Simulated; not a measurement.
Input of the run:

```
crystal:
  lattice:
    - [3.629669484, 0.0, 0.0]
    - [0.0, 7.6277288743, 0.0]
    - [0.0, 0.0, 25.5593006602]
  atoms:
    - { symbol: Ti, position: [0.0, 0.5, 0.2934352586] }
    - { symbol: Ti, position: [0.0, 0.0, 0.2934352772] }
    - { symbol: Si, position: [0.5, 0.7499986355, 0.2934353806] }
    - { symbol: Si, position: [0.5, 0.2500013645, 0.2934353806] }
    - { symbol: Ti, position: [0.5, 0.5, 0.3760614387] }
    - { symbol: Ti, position: [0.5, 0.0, 0.3760611173] }
    - { symbol: Si, position: [0.0, 0.2500014852, 0.3760612124] }
    - { symbol: Si, position: [0.0, 0.7499985148, 0.3760612124] }
    - { symbol: Ti, position: [0.0, 0.5, 0.45868691] }
    - { symbol: Ti, position: [0.0, 0.0, 0.4586869286] }
    - { symbol: Si, position: [0.5, 0.7499986355, 0.458687032] }
    - { symbol: Si, position: [0.5, 0.2500013645, 0.458687032] }
    - { symbol: Ti, position: [0.5, 0.5, 0.54131309] }
    - { symbol: Ti, position: [0.5, 0.0, 0.5413127687] }
    - { symbol: Si, position: [0.0, 0.2500014852, 0.5413128638] }
    - { symbol: Si, position: [0.0, 0.7499985148, 0.5413128638] }
    - { symbol: Ti, position: [0.0, 0.5, 0.6239385613] }
    - { symbol: Ti, position: [0.0, 0.0, 0.6239385799] }
    - { symbol: Si, position: [0.5, 0.7499986355, 0.6239386833] }
    - { symbol: Si, position: [0.5, 0.2500013645, 0.6239386833] }
    - { symbol: Ti, position: [0.5, 0.5, 0.7065647414] }
    - { symbol: Ti, position: [0.5, 0.0, 0.70656442] }
    - { symbol: Si, position: [0.0, 0.2500014852, 0.7065645151] }
    - { symbol: Si, position: [0.0, 0.7499985148, 0.7065645151] }
basis:
  ecutwfc: 420
kpoints:
  mp_grid: { grid: [10, 5, 1] }
hamiltonian:
  xc: pbe
scf:
  occupations: { method: gaussian, width: 0.1 }
output:
  forces: true
  eigenvalues: true
  write_density: true
  write_potential: true
  elf: true
  volumetric_format: npy
relax:
  adjacent_minimum: "off"
  f_tol: 0.02
  max_steps: 60
efield:
  axis: 3
  dipole_correction: true
  ramp_width: 0.04
```

Command:
```bash
dft run input.yaml --threads 2 --pin off --max-ram 5120MiB --backend cpu --events-out ev --progress --plain --runs-dir out
```

What does the potential across the slab give for the work function?

The work function is 3.56 eV, the same on both faces. The two vacuum levels agree, so the slab has no net dipole along its normal. The outermost atoms are 10.6 Å apart, which leaves 14.9 Å of vacuum in a cell 25.6 Å high.

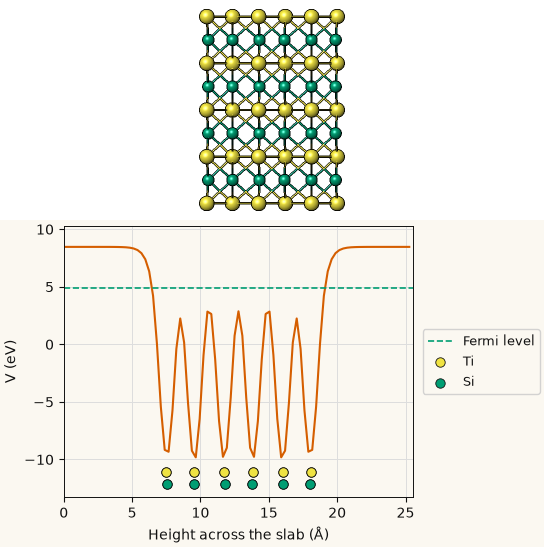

Plane-averaged electrostatic potential energy of an electron across the slab; circles at the bottom mark the heights of the atoms (positions after relaxation). The structure is drawn too.

Cost: the PBE relaxation behind this (24 atoms in its input) took 21 min (wall time) on 2 threads of Arm Neoverse N1, with a peak memory of 1.9 GiB. The host was shared with other jobs. The program was a development build.
